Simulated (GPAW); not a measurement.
**Optical response of TaC**

Aim: the dielectric function of TaC, and the optical constants that follow from it. The cell comes from an older database entry, whose edges can differ from later determinations, mostly by under a per cent.

Program: GPAW 26.7.0. Level of theory: DFT, PBE, plane-wave PAW (GPAW data sets), scalar-relativistic, RPA, optical limit. Results are calculated unless marked as measured.

The database entry behind the starting cell differs from later determinations by our own check (0.1 to 0.3 % short, probably kX units), so it need not match the best structure at ambient conditions.

## Step 1: Set-up

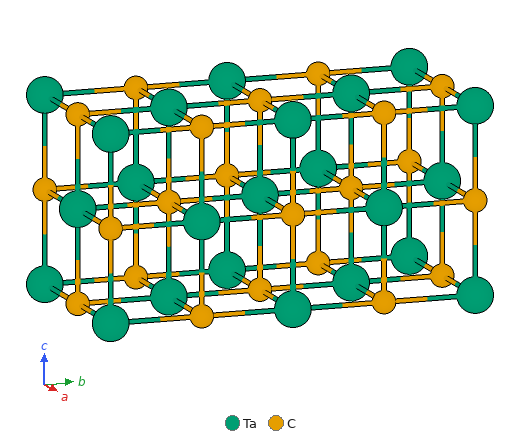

Start, viewed slightly off an axis; tantalum teal, carbon orange. 1×2×1 cells are drawn. This picture shows the conventional cell, with its axes. Some periodic images of atoms are drawn too.

As a file:

```xyz
2
Lattice="0.0000 2.2230 2.2230 2.2230 0.0000 2.2230 2.2230 2.2230 0.0000" Properties=species:S:1:pos:R:3 pbc="T T T"
Ta    0.0000    0.0000    0.0000
C     2.2230    2.2230    2.2230
```

## Step 2: Bands for the response

At the fixed density, many empty bands are solved on the mesh of the response, since the spectrum sums over them.

This step: DFT, PBE, plane-wave PAW (GPAW data sets), scalar-relativistic, bands at fixed density (GPAW 26.7.0).

File nscf.py:

```python
from ase.dft.bandgap import bandgap
from gpaw import GPAW, FermiDirac

calc = GPAW('gs.gpw').fixed_density(kpts={'size': (17, 17, 17), 'gamma': True}, nbands=34, convergence={'bands': 28},
                                    occupations=FermiDirac(0.05), txt='nscf.txt')
print('gap (eV)', bandgap(calc, output=None)[0])
print('direct gap (eV)', bandgap(calc, direct=True, output=None)[0])
print('top band over the Fermi level (eV)', min(calc.get_eigenvalues(kpt=k)[27] for k in range(len(calc.get_ibz_k_points()))) - calc.get_fermi_level())
calc.write('full.gpw', mode='all')
```

Run with:

```console
$ OMP_NUM_THREADS=1 python nscf.py
```

Numbers of over 12 decimals in the logs are rounded to 6 here.

The program printed:

```text
Diagonalizing LCAO Hamiltonian
Converting LCAO to pw mode
convergence criteria:
- Maximum integral of absolute [eigenst]ate change: 4e-08 eV^2 / valence electron
maximum number of iterations: 150

SCF iterations
|iter     |      energy | eigst |  dens |
|iter:   1||             | +3.16 |       |
|iter:   2||             | +1.21 |       |
|iter:   3||             | -0.50 |       |
|iter:   4||             | -1.99 |       |
|iter:   5||             | -3.68 |       |
|iter:   6||             | -5.12 |       |
|iter:   7||             | -6.59 |       |
|iter:   8||             | -7.40c|       |
SCF steps: 8
  __  _  _
 | _ |_)|_||  |
 |__||  | ||/\| - 26.7.0

Versions:
  Python: 3.12.14
  ASE:    3.29.0
  Numpy:  2.5.5
  Scipy:  1.18.1
  Libxc:  7.0.0

Input parameters:
  mode=PW(ecut=500.0),
  convergence={'bands': 28},
  gpts=array([18, 18, 18]),
  kpts=MonkhorstPack(size=(17, 17, 17), gamma=True),
  maxiter=150,
  nbands=34,
  occupations=Occupations(name='fermi-dirac', width=0.05, fixmagmom=False),
  parallel={},
  xc=XC(name='PBE')

--- standard output ---
gap (eV) 0.0
direct gap (eV) 0.0
top band over the Fermi level (eV) 37.209755
```

Elapsed: 1.8 min, on 1 thread of Arm Neoverse N1, shared host; peak memory 0.21 GiB.

## Step 3: Dielectric function, RPA

Local fields let the induced charge screen the field inside the cell, which as a rule lowers ε, most along directions where the density is uneven.

This step: DFT, PBE, plane-wave PAW (GPAW data sets), scalar-relativistic, RPA, optical limit (GPAW 26.7.0).

File df.py:

```python
from gpaw.response.df import DielectricFunction

df = DielectricFunction('full.gpw', frequencies={'type': 'nonlinear', 'domega0': 0.03, 'omega2': 8},
                        ecut=50,
                        eta=0.15,
                        nbands=28,
                        rate=0.05,
                        txt='df.txt')
for direction in ['x']:
    df.get_dielectric_function(xc='RPA', direction=direction, filename=f'df_{direction}.csv')
```

Run with:

```console
$ OMP_NUM_THREADS=1 python df.py
```

The program printed:

```text
Using integrator: PointIntegrator
NonLinearFrequencyDescriptor(from 0.000 to 113.258 eV, 551 points)
Nonperiodic BCs:  [False False False]
Using integrator: PointIntegrator
NonLinearFrequencyDescriptor(from 0.000 to 113.258 eV, 551 points)
Nonperiodic BCs:  [False False False]
Using integrator: PointIntegrator

Calculating chi0 body with:
    Ground state adapter containing:
    Number of spins: 1
    Number of kpoints: 4913
    Number of irreducible kpoints: 165
    Number of completely occupied states: 8
    Number of partially occupied states: 11

    Linear response parametrization:
    q_c: [0.0, 0.0, 0.0]
    Number of frequency points: 551
    Planewave cutoff: 50.0
    Number of bands: 28
    Number of planewaves: 15
    Broadening (eta): 0.15

Integrating chi0 body.

Symmetries of q_c:
    Direct symmetries (Uq -> q): 48
    Indirect symmetries (TUq -> q): 0
In total 48 allowed symmetries.

165 groups of equivalent kpoints. 96.641563% reduction.

Integral kind: spectral function

Calculating chi0 optical extensions with:
    Ground state adapter containing:
    Number of spins: 1
    Number of kpoints: 4913
    Number of irreducible kpoints: 165
    Number of completely occupied states: 8
    Number of partially occupied states: 11

    Linear response parametrization:
    Number of frequency points: 551
    Planewave cutoff: 50.0
    Number of bands: 28
    Number of planewaves: 15
    Broadening (eta): 0.15
Integrating chi0 head and wings.

Symmetries of q_c:
    Direct symmetries (Uq -> q): 48
    Indirect symmetries (TUq -> q): 0
In total 48 allowed symmetries.

165 groups of equivalent kpoints. 96.641563% reduction.

Integral kind: spectral function wings

Calculating drude chi0 with:
    Number of frequency points:551
    Plasma frequency decay rate: 0.05 eV

    Ground state adapter containing:
    Number of spins: 1
    Number of kpoints: 4913
    Number of irreducible kpoints: 165
    Number of completely occupied states: 8
    Number of partially occupied states: 11

Symmetries of q_c:
    Direct symmetries (Uq -> q): 48
    Indirect symmetries (TUq -> q): 0
In total 48 allowed symmetries.

165 groups of equivalent kpoints. 96.641563% reduction.

Integral kind: intraband
Plasma frequency:
[[6.27-0.j 0.  +0.j 0.  -0.j]
 [0.  +0.j 6.27-0.j 0.  -0.j]
 [0.  -0.j 0.  -0.j 6.27-0.j]]
```

Run time: 28 s. Hardware: 1 thread; peak memory 0.23 GiB.

The Im ε, E ∥ x has structure finer than the step of the table below, so its rows give means over 1 eV, whole bins alone (the curve runs from 0.305 to 14.0 eV). Peaks (eV: height): 1.6: 9.86, 4.7: 14.5, 6.9: 9.41, 8.8: 9.09.

Sum at mesh points, not converged in k. The Im ε, E ∥ x by photon energy; means over each step:

| photon energy (eV) | Im ε, E ∥ x |
| --- | --- |
| 1 | 15.0 |
| 2 | 6.81 |
| 3 | 5.57 |
| 4 | 9.05 |
| 5 | 12.8 |
| 6 | 9.16 |
| 7 | 8.35 |
| 8 | 6.39 |
| 9 | 6.84 |
| 10 | 5.01 |
| 11 | 4.26 |
| 12 | 4.72 |
| 13 | 3.02 |

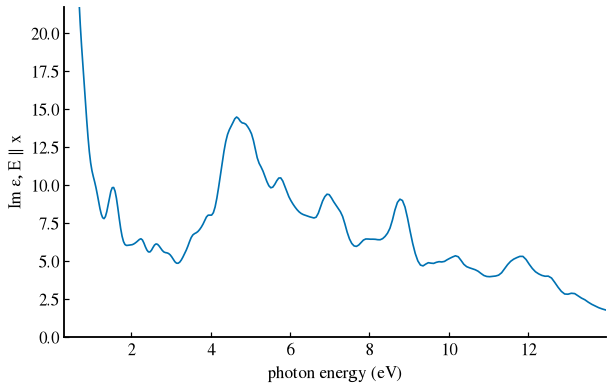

Im ε, E ∥ x, plotted against photon energy. Below 1 eV the curve runs off the scale.

Values under 1 per cm are given as 1; sum at mesh points, not converged in k. Absorption coefficient, E ∥ x against photon energy:

| photon energy (eV) | absorption coefficient, E ∥ x (1/cm) |
| --- | --- |
| 1.01 | 5.3e5 |
| 1.99 | 3.5e5 |
| 3.02 | 3.2e5 |
| 3.98 | 5.0e5 |
| 4.98 | 1.2e6 |
| 6.02 | 1.3e6 |
| 6.99 | 1.5e6 |
| 8.03 | 1.4e6 |
| 9.02 | 2.1e6 |
| 10.03 | 1.8e6 |
| 11.03 | 1.8e6 |
| 12.02 | 2.4e6 |
| 13.00 | 2.3e6 |

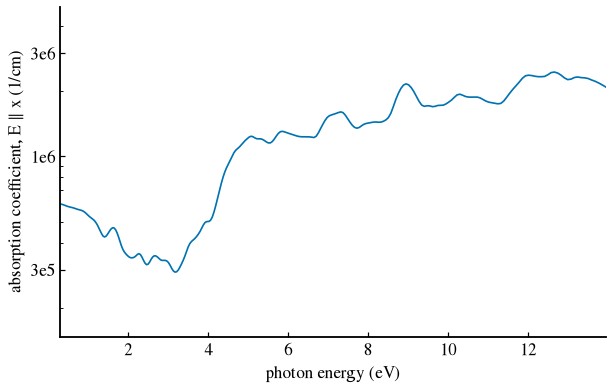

Absorption coefficient, E ∥ x against photon energy.

The reflectivity at normal incidence, E ∥ x has structure finer than the step of the table below, so its rows give means over 1 eV, whole bins alone (the curve runs from 0.305 to 14.0 eV). Peaks (eV: height): 5.0: 44.6, 7.3: 42.3, 9.0: 49.0, 10.3: 39.6, 13.6: 51.3.

Sum at mesh points, not converged in k. Reflectivity at normal incidence, E ∥ x against photon energy; means over each step:

| photon energy (eV) | reflectivity at normal incidence, E ∥ x (%) |
| --- | --- |
| 1 | 82.7 |
| 2 | 38.9 |
| 3 | 26.6 |
| 4 | 35.1 |
| 5 | 43.0 |
| 6 | 39.1 |
| 7 | 39.2 |
| 8 | 34.1 |
| 9 | 42.5 |
| 10 | 37.1 |
| 11 | 34.8 |
| 12 | 41.2 |
| 13 | 48.9 |

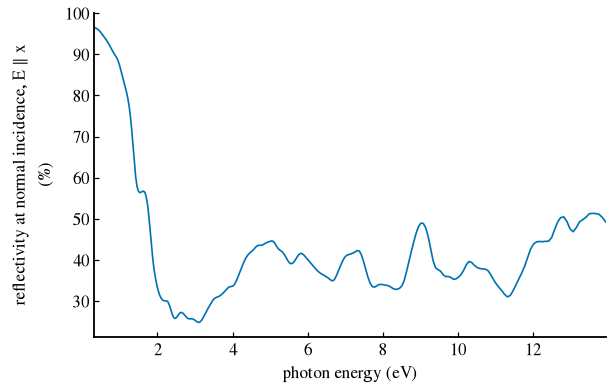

Reflectivity at normal incidence, E ∥ x against photon energy.

The loss function −Im 1/ε at q → 0, E ∥ x has structure finer than the step of the table below, so its rows give means over 1 eV, whole bins alone (the curve runs from 0.305 to 14.0 eV). Peaks (eV: height): 2.0: 0.165, 7.7: 0.167, 11.2: 0.240.

Sum at mesh points, not converged in k. The loss function −Im 1/ε at q → 0, E ∥ x by energy loss; means over each step:

| energy loss (eV) | loss function −Im 1/ε at q → 0, E ∥ x |
| --- | --- |
| 1 | 0.0238 |
| 2 | 0.132 |
| 3 | 0.0917 |
| 4 | 0.0537 |
| 5 | 0.0749 |
| 6 | 0.109 |
| 7 | 0.118 |
| 8 | 0.156 |
| 9 | 0.139 |
| 10 | 0.189 |
| 11 | 0.222 |
| 12 | 0.181 |
| 13 | 0.199 |

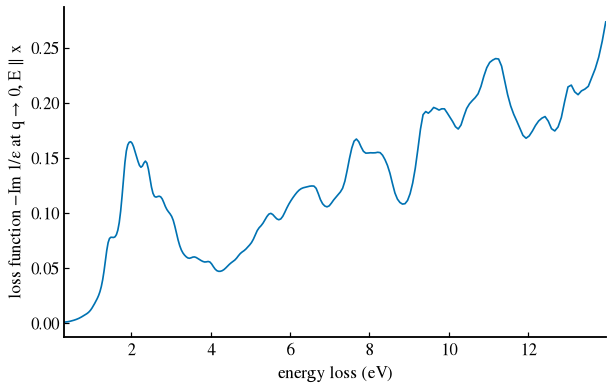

Loss function −Im 1/ε at q → 0, E ∥ x, plotted against energy loss.

The Im ε, E ∥ x has structure finer than the step of the table below, so its rows give means over 0.5 eV, whole bins alone (the curve runs from 0.305 to 14.0 eV). Peaks (eV: height): without local fields 1.56: 9.84, 4.65: 14.5, 6.93: 9.38, 8.77: 8.93; with local fields 1.56: 9.86, 4.65: 14.5, 6.93: 9.41, 8.77: 9.09.

Sum at mesh points, not converged in k. Im ε, E ∥ x against photon energy; means over each step:

| photon energy (eV) | without local fields | with local fields |
| --- | --- | --- |
| 1.0 | 12.1 | 12.1 |
| 1.5 | 8.64 | 8.65 |
| 2.0 | 6.22 | 6.23 |
| 2.5 | 5.96 | 5.96 |
| 3.0 | 5.32 | 5.30 |
| 3.5 | 6.32 | 6.29 |
| 4.0 | 8.49 | 8.36 |
| 4.5 | 13.5 | 13.4 |
| 5.0 | 13.1 | 13.2 |
| 5.5 | 10.2 | 10.3 |
| 6.0 | 9.16 | 9.22 |
| 6.5 | 7.97 | 8.02 |
| 7.0 | 8.94 | 8.97 |
| 7.5 | 6.78 | 6.79 |
| 8.0 | 6.40 | 6.41 |
| 8.5 | 7.32 | 7.40 |
| 9.0 | 7.00 | 7.20 |
| 9.5 | 4.69 | 4.85 |
| 10.0 | 4.98 | 5.15 |
| 10.5 | 4.47 | 4.66 |
| 11.0 | 3.91 | 4.06 |
| 11.5 | 4.66 | 4.77 |
| 12.0 | 4.90 | 4.85 |
| 12.5 | 4.03 | 3.90 |
| 13.0 | 3.09 | 2.91 |
| 13.5 | 2.51 | 2.33 |

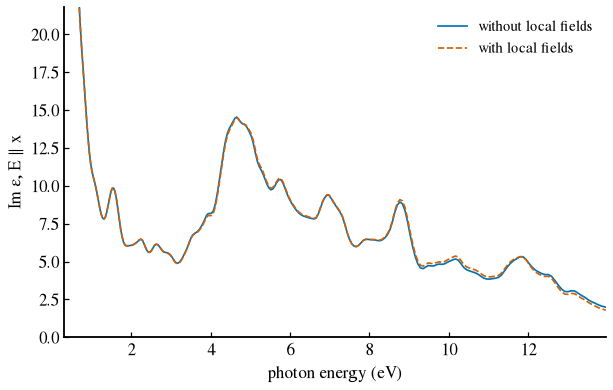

Im ε, E ∥ x, plotted against photon energy. Below 1 eV the curve runs off the scale.

Optical constants at common wavelengths, from n + ik = √ε:

| wavelength (nm) | n | k | R (%) | 1/α |
| --- | --- | --- | --- | --- |
| 1064 | 1.06 | 4.277 | 81.1 | 20 nm |
| 800 | 1.71 | 2.888 | 56.4 | 22 nm |
| 633 | 1.70 | 1.782 | 35.0 | 28 nm |
| 532 | 2.07 | 1.477 | 28.7 | 29 nm |
| 365 | 2.98 | 0.973 | 29.0 | 30 nm |
| 308 | 3.28 | 1.228 | 33.8 | 20 nm |
| 193 | 2.11 | 1.894 | 36.4 | 8.1 nm |

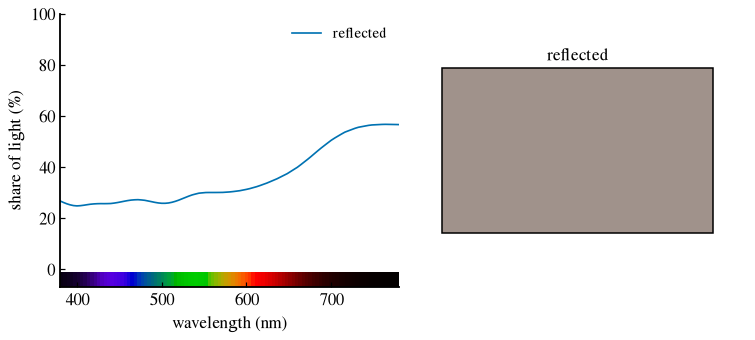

Light reflected across the visible range, with the colour that it makes of daylight (sRGB).

A polished face would reflect 30 % of daylight and look faintly orange (CIE x = 0.334, y = 0.339 under D65).

## Step 4: What came out

**Reading.** At this level (PBE, RPA) TaC is a metal. The mesh is too coarse to trust the carriers' weight, the reflectivity or the colour to better than tens of per cent. A polished face would reflect 30 % of daylight and look faintly orange (CIE x = 0.334, y = 0.339 under D65). The carriers' damping of 0.05 eV is typed, not computed; it shapes the response at the lowest energies. Spin-orbit coupling is left out although heavy atoms are present. In this version of GPAW the matrix elements of the optical limit are incomplete, which can lower ε − 1 by up to a tenth where first-row anions or d states rule, and shift it by more in d metals. GPAW's carrier term has the form −ωp²/(ω + i·rate)², which damps like twice the rate and fails at low energy, so the curves leave the lowest energies out. The sum runs over mesh points 0.14 Å⁻¹ apart with no interpolation, so peaks are partly noise of the mesh, and the Drude plasma energy, a sum over the Fermi surface, isn't converged.

[Machine, clock and banner lines and Python warnings are left out of the logs.]

[Logs are printed without paths, hosts, clocks, repeated set-up lines and the standing remarks that a program may print on its own settings, such as how far it seeks lower states.]

[Hosts, paths, dates, database ids (printed as entryN), source tags and the programs' standing remarks are cut or masked in the printed files.]
